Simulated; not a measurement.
# O_i in Li₃VO₄ by PBEsol and r²SCAN

An O interstitial, placed in a void with 7 neighbours (O_i) in Li₃VO₄ (Pmn2₁), in a supercell of 64 atoms, run with PBEsol and with r²SCAN, both on PBEsol geometries, the first with 2 × 2 × 2 k-points, the second with 1 × 1 × 1 k-points. Chemical potentials are those of the pure elements in each functional. For O this is the O-rich limit, where the defect costs the least; other conditions shift all charge states alike. Each panel has its own valence edge at zero. The table lists the levels that lie inside the gap in both.

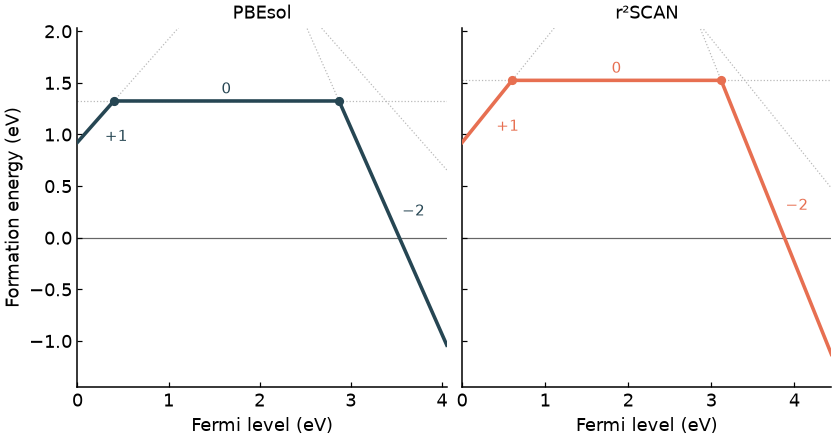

```
level above the valence edge (eV)  PBEsol  r²SCAN
                          ε(+1/0)    0.40    0.60
                          ε(0/−2)    2.87    3.12
                              gap    4.05    4.45
```

The gap opens from 4.05 eV in PBEsol to 4.45 eV in r²SCAN. Through the gap the lowest state goes +1 → 0 → −2 in both. Of the levels inside both gaps, counted from each one's valence edge, ε(0/−2) moves the most, up by 0.25 eV. The k-points differ too, so differences of a tenth of an eV needn't come from the functional. Charge states from +1 to −2 were run. Only this site was run; in some charge states another one may be lower. Where a line runs below zero the crystal would take up the defect until the Fermi level has moved. Dotted lines continue the other charge states. The host's structure is taken as given; whether Li₃VO₄ has it at room conditions isn't tested.

Values given without a source come from calculations.

Measured cost of this study's runs, whether or not they are used above, all on 4 threads of Arm Neoverse V1, shared host:

| run | level | formula | atoms | charge | k-mesh | cutoff | runs | wall time |
| --- | --- | --- | --- | --- | --- | --- | --- | --- |
| relaxation of atoms | PBEsol | Li24V8O33 | 65 | -2 to 0 | 1×1×1 | 420 eV | 2 | 85 s to 3.3 min each |
| relaxation of atoms | PBEsol, spin-polarised | Li24V8O33 | 65 | -2 to +1 | 1×1×1 | 420 eV | 4 | 2.6 to 6.6 min each |
| relaxation of atoms | PBEsol | Li3VO4 | 64 | 0 | 1×1×1 | 420 eV | 1 | 25 s |
| SCF and bands | PBEsol | Li3VO4 | 16 | 0 | 5×5×6 | 420 eV | 2 | 62 to 64 s each |
| SCF, from a saved state | PBEsol | Li24V8O33 | 65 | -2 to 0 | 2×2×2 | 420 eV | 6 | 47 to 76 s each |
| SCF and fields at the nuclei, from a saved state | PBEsol, spin-polarised | Li24V8O33 | 65 | -2 to +1 | 2×2×2 | 420 eV | 4 | 1.8 to 3.1 min each |
| SCF | PBEsol | Li3VO4 | 64 | 0 | 2×2×2 | 420 eV | 1 | 73 s |
| place-levels (post-processing) | PBEsol | Li24V8O33 | 65 | 0 | – | – | 1 | 0.7 s |
| SCF | r2SCAN | Li24V8O33 | 65 | -2 to 0 | 1×1×1 | 500 eV | 2 | 28 to 34 s each |
| SCF and fields at the nuclei | r2SCAN, spin-polarised | Li24V8O33 | 65 | -2 to +1 | 1×1×1 | 500 eV | 4 | 96 s to 7.2 min each |
| SCF | r2SCAN | Li3VO4 | 64 | 0 | 1×1×1 | 500 eV | 1 | 30 s |
| SCF and bands | r2SCAN | Li3VO4 | 16 | 0 | 5×5×6 | 500 eV | 1 | 100 s |
| place-levels (post-processing) | r2SCAN | Li24V8O33 | 65 | 0 | – | – | 1 | 0.39 s |

Each time is that of one step. Some steps read the files of earlier runs, which need not all be listed here.
